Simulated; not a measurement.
# How the lattice of Re takes up heat

Re (space group Fm3̄m, No. 225), a = 3.880 Å. The phonons behind the curve were computed with PBEsol by density-functional perturbation theory on 4 × 4 × 4 wavevectors (a plane-wave cutoff of 420 eV and 16 × 16 × 16 k-points), at the computed lattice constants.

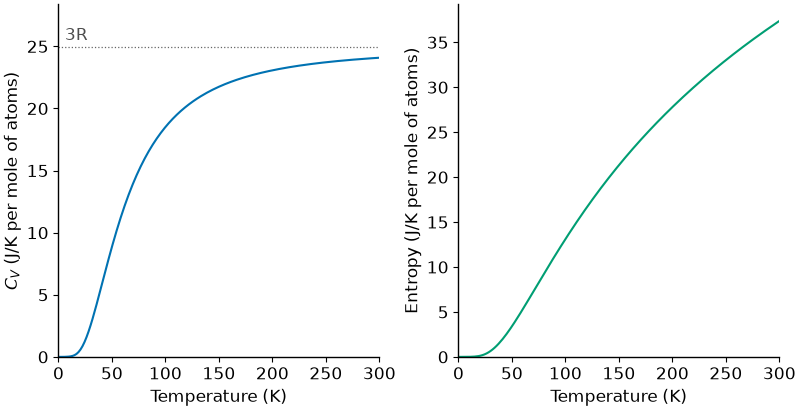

At 300 K the heat capacity is 24.1 J/K per mole of atoms, 97 % of the classical 3R = 24.9. Half of 3R is reached at 63 K and 90 % at 172 K. The highest phonon frequency is 190 cm⁻¹, which corresponds to 273 K: far below that temperature the stiffest modes are hardly excited. The vibrational entropy at 300 K is 37.4 J/K per mole of atoms. The calculation is harmonic and at constant volume, so a measured heat capacity at constant pressure lies somewhat higher at high temperature.

This is not the usual form of Re, which has the space group P6₃/mmc.

Measured cost: 2.1 min on 4 threads of Intel Xeon 6975P-C (Granite Rapids), shared host (DFPT phonons, PBEsol, Re, 1 atom, k-mesh 16×16×16, cutoff 420 eV, q-mesh 4×4×4).
